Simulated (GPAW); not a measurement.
# XANES of Ge at the K edge

Ge (space group P4₃2₁2, No. 96), with a = 5.930 Å and c = 6.980 Å. The nearest neighbours of the Ge atom in question are four Ge at 2.44 to 2.55 Å. The Ge K edge was computed with LDA in GPAW, from dipole transitions into the empty bands. One of the 12 atoms of the repeated cell carries a full core hole. Each line is drawn as a Gaussian of 1.96 eV full width that widens to 3.5 eV at 25 eV.

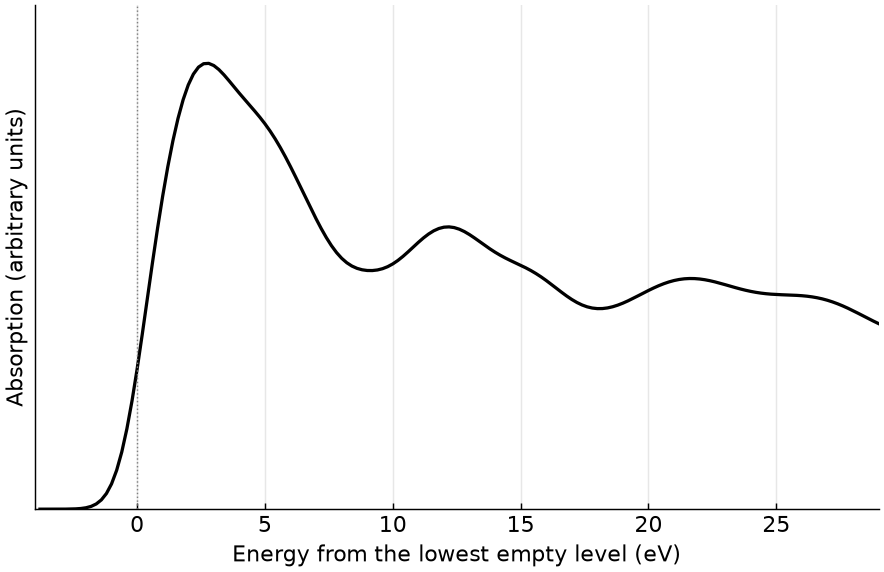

**Which states does this edge probe?** The dipole rule lets the 1s electron go into empty p states of the Ge atom alone.

**Where does the second highest maximum lie, and how high is it beside the highest?** At 12.2 eV, with 63 % of the height.

**At what energy does the absorption peak in the range shown?** 2.7 eV above the lowest empty level.

With holes 5.9 Å apart the shape may not be converged with the size of the cell. The crystal has two inequivalent Ge sites; this is the curve of one of them, while a measurement adds them all. This is not the usual form of Ge, which has the space group Fd3̄m.

What the underlying runs cost (GPAW, LDA, Ge, 12 atoms, cutoff 430 eV), all on 4 MPI ranks of Arm Neoverse V1, shared host:

| run | k-mesh | spectrum's k-mesh | empty bands | core hole | wall time |
| --- | --- | --- | --- | --- | --- |
| SCF | 4×4×4 | – | – | – | 33 s |
| core-level spectrum | 3×3×3 | 4×4×4 | 149 | FCH | 2.8 min |
